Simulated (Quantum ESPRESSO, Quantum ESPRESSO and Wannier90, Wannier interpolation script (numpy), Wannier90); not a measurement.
# VRu: cost and accuracy of the Hall conductivities

Aim: repeat the whole chain for VRu with tighter settings, and see what each step buys.

Program: Quantum ESPRESSO and Wannier90. Level of theory: PBE, plane waves, spinors with spin–orbit coupling; Wannier interpolation. Results are calculated unless marked as measured.

### 1. Starting point

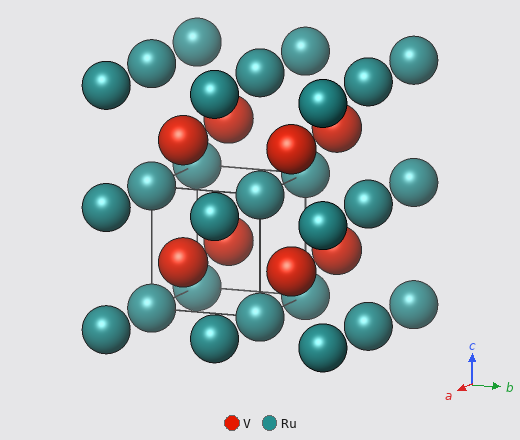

The cell as given, slightly off an axis (vanadium red, ruthenium teal). 2×2×2 cells are drawn. Some periodic images of atoms are drawn too.

The cell is taken from the Crystallography Open Database. 

### 2. Self-consistent run, Quantum ESPRESSO

Without spin–orbit coupling the anomalous Hall conductivity of a collinear magnet vanishes, so the run uses two-component states. It also sets the energy scale for the windows of the Wannier step. With the coupling on, the direction of the moments lowers the symmetry and decides which components may be finite.

Starting order: parallel moments, majority spin along (0.00, 0.00, 1.00).

The input, scf.in:

```
&control
  calculation = 'scf', prefix = 'w', outdir = './tmp', pseudo_dir = './pseudo'
/
&system
  ibrav = 0, nat = 2, ntyp = 2
  ecutwfc = 63
  occupations = 'smearing', smearing = 'fd', degauss = 0.003675
  nbnd = 55
  noncolin = .true., lspinorb = .true.
  starting_magnetization(1) = 0.173, angle1(1) = 0.0000, angle2(1) = 0.0000
  starting_magnetization(2) = 0.141, angle1(2) = 0.0000, angle2(2) = 0.0000
/
&electrons
  conv_thr = 1e-09, mixing_beta = 0.4, mixing_mode = 'plain', electron_maxstep = 100
/
CELL_PARAMETERS angstrom
 2.94400000 0.00000000 0.00000000
 0.00000000 2.94400000 0.00000000
 0.00000000 0.00000000 3.12600000
ATOMIC_SPECIES
 V 1.0 V.upf
 Ru 1.0 Ru.upf
ATOMIC_POSITIONS crystal
 V 0.50000000 0.50000000 0.50000000
 Ru 0.00000000 0.00000000 0.00000000
K_POINTS automatic
 6 6 6 0 0 0
```

Run with:

```bash
OMP_NUM_THREADS=1 mpirun -n 4 pw.x -nk 4 -in scf.in > scf.out
```

The program printed:

```text
[excerpt: banner, timings and solver notes left out]
Program PWSCF v.7.5 starts
     bravais-lattice index     =            0
     lattice parameter (alat)  =       5.5634  a.u.
     unit-cell volume          =     182.8358 (a.u.)^3
     number of atoms/cell      =            2
     number of atomic types    =            2
     number of electrons       =        29.00
     number of Kohn-Sham states=           55
[...]
Called by *egterg:
     Called by h_psi:
                                        0.00s GPU  (     774 calls)
     General routines
     Parallel routines
=------------------------------------------------------------------------------=
   JOB DONE.
=------------------------------------------------------------------------------=
=------------------------------------------------------------------------------=
   JOB DONE.
=------------------------------------------------------------------------------=
[key lines of the parts left out:]
total magnetization       =     0.00     0.00     0.00 Bohr mag/cell
!    total energy              =    -349.77026017 Ry
the Fermi energy is    20.7630 ev
convergence has been achieved in  24 iterations
```

Run time: 50 s. Hardware: 4 MPI ranks of Arm Neoverse V2, shared host.

This step gave:

```yaml
fermi_energy: 20.76 eV
magnetization: 0, 0, 0 μB
absolute_magnetization: 0 μB
```

The moments are lost.

### 3. States on the Wannier mesh

This interface needs every point of a uniform mesh, without symmetry, and many empty states for the outer window.

The input, nscf.in:

```
&control
  calculation = 'nscf', prefix = 'w', outdir = './tmp', pseudo_dir = './pseudo', verbosity = 'low'
/
&system
  ibrav = 0, nat = 2, ntyp = 2
  ecutwfc = 63
  occupations = 'smearing', smearing = 'fd', degauss = 0.003675
  nbnd = 90
  noncolin = .true., lspinorb = .true.
  starting_magnetization(1) = 0.173, angle1(1) = 0.0000, angle2(1) = 0.0000
  starting_magnetization(2) = 0.141, angle1(2) = 0.0000, angle2(2) = 0.0000
  nosym = .true., noinv = .true.
/
&electrons
  conv_thr = 1e-09, mixing_beta = 0.4, mixing_mode = 'plain', electron_maxstep = 100, diago_full_acc = .true.
/
CELL_PARAMETERS angstrom
 2.94400000 0.00000000 0.00000000
 0.00000000 2.94400000 0.00000000
 0.00000000 0.00000000 3.12600000
ATOMIC_SPECIES
 V 1.0 V.upf
 Ru 1.0 Ru.upf
ATOMIC_POSITIONS crystal
 V 0.50000000 0.50000000 0.50000000
 Ru 0.00000000 0.00000000 0.00000000
K_POINTS crystal
64
 0.0000000000 0.0000000000 0.0000000000 0.01562500
 0.0000000000 0.0000000000 0.2500000000 0.01562500
 0.0000000000 0.0000000000 0.5000000000 0.01562500
 ... (the rest of the uniform mesh)
```

Run with:

```bash
OMP_NUM_THREADS=1 mpirun -n 4 pw.x -nk 4 -in nscf.in > nscf.out
```

The program printed:

```text
[excerpt: banner, timings and solver notes left out]
[banner, memory and clock lines left out]
     bravais-lattice index     =            0
     lattice parameter (alat)  =       5.5634  a.u.
     unit-cell volume          =     182.8358 (a.u.)^3
     number of atoms/cell      =            2
     number of atomic types    =            2
     number of electrons       =        29.00
     number of Kohn-Sham states=           90
     kinetic-energy cutoff     =      63.0000  Ry
     charge density cutoff     =     252.0000  Ry
[...]
43.4208  43.4213  50.0699  50.0707  50.7491  50.7499  51.6452  51.6461
    52.5157  52.5163  52.8332  52.8339  52.8771  52.8779  55.4113  55.4122
    57.5505  57.5513  58.3898  58.3902  63.0792  63.0798  63.6787  63.6797
    64.8289  64.8297  65.3530  65.3536  66.5994  66.6000  68.0915  68.0925
    69.6658  69.6666
     the Fermi energy is    20.7482 ev
     (compare with:    20.7630 eV, computed in scf)
     XML data file, pseudopotentials, collected wavefunctions
                                        0.00s GPU  (     594 calls)
                                        0.00s GPU  (     594 calls)
```

It took 52 s on 4 MPI ranks.

### 4. The interface to Wannier90

Overlaps between neighbouring points give spreads and the position operator; the spin matrices serve the spin current.

The input, pw2wan.in:

```
&inputpp
  outdir = './tmp', prefix = 'w', seedname = 'w'
  write_mmn = .true., write_amn = .true., write_spn = .true., spn_formatted = .true.
/
```

Run with:

```bash
OMP_NUM_THREADS=1 mpirun -n 4 pw2wannier90.x -in pw2wan.in > pw2wannier90.out
```

The program printed:

```text
[excerpt: banner, timings and solver notes left out]
[banner, memory and clock lines left out]
     Reading nscf_save data
     ./tmp/w.save/
     IMPORTANT: XC functional enforced from input :
     Exchange-correlation= PBE
                           (   1   4   3   4   0   0   0)
     Any further DFT definition will be discarded
     Please, verify this is what you really want
     Check: negative core charge=   -0.000002
     Reading collected, re-writing distributed wavefunctions
      Spin CASE ( non-collinear )
  Wannier mode is: standalone
  -----------------
[...]
0.500000    0.500000    0.530910  0  1  1    1.000000
[... cut ...]
  *** Compute  A projections
  Number of local k points =       64
  AMN calculated
  ---------------
  *** Compute  M
  ---------------
  Number of local k points =       64
  MMN calculated
  ------------------
  *** Compute  Spin
  ------------------
  Number of local k points =       64
  SPIN calculated
  *** Orbital terms are not computed
  *** SHC terms are not computed
  ----------------
  *** Write bands
  ----------------
  *** Plot info is not printed
  *** Parity info is not printed
  ------------
  *** Stop pp
  ------------
     Internal routines:
     Internal routines:
```

Run time: 14 s. Hardware: 4 MPI ranks; 54 s of CPU time.

### 5. Wannier90

The subspace is chosen for smoothness across the zone with the frozen states kept; with no localisation steps the functions are the projections of the trial orbitals on that subspace.

The input, w.win:

```
num_wann = 36
num_bands = 74
exclude_bands = 1-16
dis_win_max = 66.03
dis_froz_max = 22.76
dis_num_iter = 40
dis_conv_tol = 1e-7
dis_mix_ratio = 0.8
num_iter = 0
conv_tol = 1e-6
conv_window = 4
num_print_cycles = 50
guiding_centres = true
spinors = true
spn_formatted = true
write_u_matrices = true
begin projections
f=0.500000,0.500000,0.500000:s;p;d
f=0.000000,0.000000,0.000000:s;p;d
end projections
begin unit_cell_cart
ang
 2.94400000 0.00000000 0.00000000
 0.00000000 2.94400000 0.00000000
 0.00000000 0.00000000 3.12600000
end unit_cell_cart
begin atoms_frac
V 0.50000000 0.50000000 0.50000000
Ru 0.00000000 0.00000000 0.00000000
end atoms_frac
mp_grid = 4 4 4
begin kpoints
 0.0000000000 0.0000000000 0.0000000000
 0.0000000000 0.0000000000 0.2500000000
 0.0000000000 0.0000000000 0.5000000000
 ... (the rest of the uniform mesh)
end kpoints
```

Run with:

```bash
OMP_NUM_THREADS=1 mpirun -n 4 wannier90.x w > wannier90.out
```

The program printed:

```text
[excerpt: banners, tables of k-points and intermediate centres left out]
                                    SYSTEM
                                    ------
                              Lattice Vectors (Ang)
                    a_1     2.944000   0.000000   0.000000
                    a_2     0.000000   2.944000   0.000000
                    a_3     0.000000   0.000000   3.126000
                   Unit Cell Volume:      27.09347  (Ang^3)
                        Reciprocal-Space Vectors (Ang^-1)
                    b_1     2.134234   0.000000   0.000000
[...]
 All done: wannier90 exiting
```

Wannier90's subspace iteration was stopped at its cap, which is common practice; the check of the interpolation is the first test of the model.

This step gave:

```
gauge-invariant spread : 25.73 Å²
diagonal spread        : 4.96e-5 Å²
off-diagonal spread    : 18.66 Å²
total spread           : 44.39 Å²
```

### 6. Berry-phase sums

Now the model is summed over the zone. Several meshes show the convergence; the finer ones use the symmetry of the state to skip equivalent points.

A script takes Wannier90's subspace and gauge as they are, with no iterations of its own, and reads the exact spin matrices. Pairs of states closer than 0.02 eV are damped in the spin and orbital sums (the key broadening serves the optics alone). Meshes are rounded to multiples of the Wannier mesh, and the results are averaged over the point group, which imposes its zeros and equalities. Vectors are given as (σ_yz, σ_zx, σ_xy). The axis is that of the majority spin, which the programs print as a positive magnetization (up less down electrons); the magnetic moment of electrons points against their spin, so papers that count along it give the other sign.

The input, berry.in:

```
seed = w
model = wannier90
reduce_mesh = true
fermi_energy = 20.76303
temperature = 100
threads = 4
electrons = 13
meshes = 20 20 20  48 48 48  68 68 68
outer_window = 12.67 66.03
frozen_window = 12.67 22.76
broadening = 0.1
```

Run with:

```bash
python berry.py berry.in
```

The program printed:

```text
Wannier interpolation of Berry-phase quantities

 bands 74, functions 36, k-points 64 (4 4 4), neighbours 6
 states in the outer window: 66 to 72; frozen: 16 to 22
 subspace: Omega_I = 25.7268 A^2 [...]; least singular value of the projections 1.16e-01; [...]; share on the trial orbitals 0.9901
 total spread 44.3852 A^2
   n      centre (A)                     spread (A^2)
   1    1.4720    1.4720    1.5630     1.8756
   2    1.4720    1.4720    1.5630     1.8757
   3    1.4720    1.4720    1.5630     1.8139
   4    1.4720    1.4720    1.5630     1.8140
   5    1.4720    1.4720    1.5630     1.7697
   6    1.4720    1.4720    1.5630     1.7698
[...]
sums are averaged over 32 operations of the point group (16 with time reversal)
 Fermi level of the model for 13 electrons at 100 K: 20.8095 eV (+47 meV from the typed one)
 model ready after 5 s

 anomalous Hall conductivity at the Fermi level (S/cm)
   mesh            T = 0: yz          zx          xy    |  T: yz          zx          xy       seconds   points summed
   20   20   20          0.0         0.0         0.0  |         0.0         0.0         0.0       5.2      8000
   48   48   48          0.0         0.0         0.0  |         0.0         0.0         0.0       8.0     12544
   68   68   68          0.0         0.0         0.0  |         0.0         0.0         0.0      16.4     25920
 mesh 20 20 20: spin Hall z:xy x:yz y:zx     -26.2     -76.8     -32.3; orbital    5107.5    4327.5    3865.5; Nernst   0.000   0.000   0.000
 mesh 48 48 48: spin Hall z:xy x:yz y:zx     -39.9     108.9     164.5; orbital    5038.1    4272.0    3960.8; Nernst   0.000   0.000   0.000
 mesh 68 68 68: spin Hall z:xy x:yz y:zx     -47.3      86.2     135.6; orbital    5038.2    4263.4    3945.8; Nernst   0.000   0.000   0.000
 largest part removed by the averaging on the shifted mesh 20 20 20 (noise of model and mesh): ahc 12, shc 44, ohc 307

 at the Fermi level, T = 100 K: states below 13.000, density of states 3.478 /eV a cell
[...]
plasma energies xx yy zz (eV):    6.065    6.065    5.522
[...]
spin Hall conductivity ((hbar/e) S/cm); rows current, columns field
   x         0.0        0.0        0.0
             0.0        0.0       86.2
             0.0     -135.6        0.0
   y         0.0        0.0      -86.2
             0.0        0.0        0.0
           135.6        0.0        0.0
   z         0.0      -47.3        0.0
            47.3        0.0        0.0
             0.0        0.0        0.0
 orbital (atom-centred) Hall conductivity ((hbar/e) S/cm); rows current, columns field
   x         0.0        0.0        0.0
             0.0        0.0     4263.4
             0.0    -3945.8        0.0
   y         0.0        0.0    -4263.4
             0.0        0.0        0.0
          3945.8        0.0        0.0
   z         0.0     5038.2        0.0
         -5038.2        0.0        0.0
             0.0        0.0        0.0
[...]
done after 35 s
```

It took 36 s on 4 threads; peak memory 0.36 GiB.

The model could not be held against a path, so its sums are not taken as properties.

Numbers from this step:

| Property | Result |
| --- | --- |
| least singular value of the projections | 0.1155 |

### 7. Self-consistent run, Quantum ESPRESSO

The chain is run anew with the cutoff, the self-consistent mesh, the Wannier mesh and the top of the frozen window raised together, so their effects aren't told apart.

Starting order: parallel moments, majority spin along (0.00, 0.00, 1.00).

scf.in, as its differences from that of step 2:

```diff
@@ -5,3 +5,3 @@
   ibrav = 0, nat = 2, ntyp = 2
-  ecutwfc = 63
+  ecutwfc = 71
   occupations = 'smearing', smearing = 'fd', degauss = 0.003675
@@ -26,2 +26,2 @@
 K_POINTS automatic
- 6 6 6 0 0 0
+ 7 7 7 0 0 0
```

Run with:

```bash
OMP_NUM_THREADS=1 mpirun -n 4 pw.x -nk 4 -in scf.in > scf.out
```

The program printed:

```text
[excerpt: banner, timings and solver notes left out]
[banner, memory and clock lines left out]
     bravais-lattice index     =            0
     lattice parameter (alat)  =       5.5634  a.u.
     unit-cell volume          =     182.8358 (a.u.)^3
     number of atoms/cell      =            2
     number of atomic types    =            2
     number of electrons       =        29.00
[...]
xc contribution           =     -57.03940813 Ry
     ewald contribution        =    -271.21799475 Ry
     total magnetization       =    -0.00    -0.00     0.37 Bohr mag/cell
     absolute magnetization    =     0.46 Bohr mag/cell
     convergence has been achieved in  19 iterations
     XML data file, charge density, pseudopotentials, collected wavefunctions
                                        0.00s GPU  (     584 calls)
                                        0.00s GPU  (     584 calls)
[key lines of the parts left out:]
!    total energy              =    -349.78517715 Ry
the Fermi energy is    20.7750 ev
```

Run time: 43 s. Hardware: 4 MPI ranks; 2.9 min of CPU time.

Numbers from this step:

- Fermi energy: 20.77 eV
- magnetization: 0, 0, 0.37 μB
- absolute magnetization: 0.46 μB

The largest moment ends at 0.36 μB, far under the largest typed one.

Against the run before, the free energy moves by -101 meV an atom.

### 8. Wannier90

Wannier90 is run for this member, with no localisation steps.

w.win, as its differences from that of step 5:

```diff
@@ -3,4 +3,4 @@
 exclude_bands = 1-16
-dis_win_max = 66.03
-dis_froz_max = 22.76
+dis_win_max = 67.69
+dis_froz_max = 23.77
 dis_num_iter = 40
@@ -30,7 +30,7 @@
 end atoms_frac
-mp_grid = 4 4 4
+mp_grid = 5 5 5
 begin kpoints
  0.0000000000 0.0000000000 0.0000000000
- 0.0000000000 0.0000000000 0.2500000000
- 0.0000000000 0.0000000000 0.5000000000
+ 0.0000000000 0.0000000000 0.2000000000
+ 0.0000000000 0.0000000000 0.4000000000
  ... (the rest of the uniform mesh)
```

Run with:

```bash
OMP_NUM_THREADS=1 mpirun -n 4 wannier90.x w > wannier90.out
```

The program printed:

```text
[excerpt: banners, tables of k-points and intermediate centres left out]
                                    SYSTEM
                                    ------
                              Lattice Vectors (Ang)
                    a_1     2.944000   0.000000   0.000000
                    a_2     0.000000   2.944000   0.000000
                    a_3     0.000000   0.000000   3.126000
                   Unit Cell Volume:      27.09347  (Ang^3)
                        Reciprocal-Space Vectors (Ang^-1)
                    b_1     2.134234   0.000000   0.000000
[...]
 All done: wannier90 exiting
```

Wannier90's subspace iteration was stopped at its cap, which is common practice; the check of the interpolation is the first test of the model.

Read from the output:

| Quantity | Value |
| --- | --- |
| gauge-invariant spread | 26.22 Å² |
| diagonal spread | 3.79e-5 Å² |
| off-diagonal spread | 19.23 Å² |
| total spread | 45.45 Å² |

[end of part 1 of 2]

[Logs and program files are shortened in this print: banners, set-up blocks, solver, clock and traceback lines can be left out without a mark of their own.]

[Logs are printed without paths, hosts, clocks, repeated set-up lines and the standing remarks that a program may print on its own settings, such as how far it seeks lower states.]

[Hosts, paths, dates, database ids (printed as entryN), source tags and the programs' standing remarks are cut or masked in the printed files.]

[Where a cell is said to come from a database of computed structures, the database is the Materials Project.]

[Lattice constants of own cells that a recipe calls measured were typed without a cited source.]
